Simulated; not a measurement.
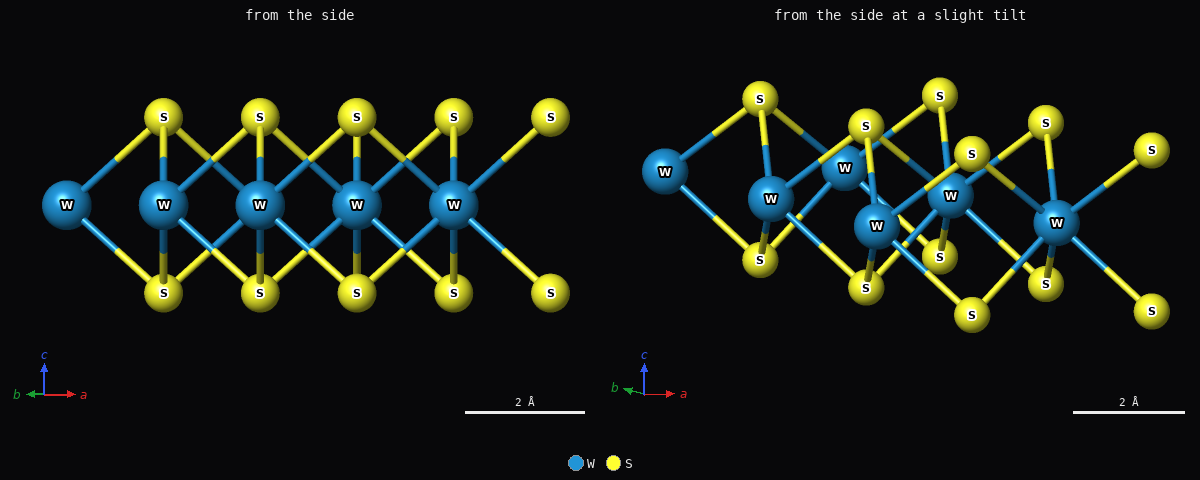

A ball-and-stick picture of a periodic sheet, seen from the side and from the side at a slight tilt. The surface normal points up in side views; the vacuum is left out. 2×3 cells are drawn in the plane, with atoms at the edges repeated.

The cell holds 1 W, 2 S.

What do the upper and lower surfaces expose?

Answer. The top face ends in S, the bottom face in S. The two faces are alike.

What is the thickness of the slab?

Answer. About 3.0 Å from the lowest to the highest atom.

What layers make up the slab, from top to bottom?

Answer. Three planes: S / W / S.

Describe the bonded network.

Answer. W is coordinated by six S in a trigonal prismatic arrangement at about 2.4 Å. The coordination shell of S holds three W in a trigonal pyramidal arrangement at about 2.4 Å. Not all metal-metal contacts are counted. The bonds build WS2 layers parallel to the surface.

Provenance: a structure listed in the Materials Project. The cell was then strained or its atoms displaced on purpose. An electronic-structure calculation with the program was run on it.

At this level of theory the run's own cell isn't at rest (forces up to 0.9 eV/Å), so its distances can differ from those at equilibrium, the more so the softer the solid.

The PBEsol+D3(BJ) single point behind this (3 atoms in its input) took 11 s (wall time) on one thread of Arm Neoverse V1, with a peak memory of 0.36 GiB. Launch command: `dft run input.yaml --threads 1 --pin off --max-ram 2560MiB --backend cpu --events-out ev --progress --plain --runs-dir out`. The host was shared with other jobs. The program was a development build.
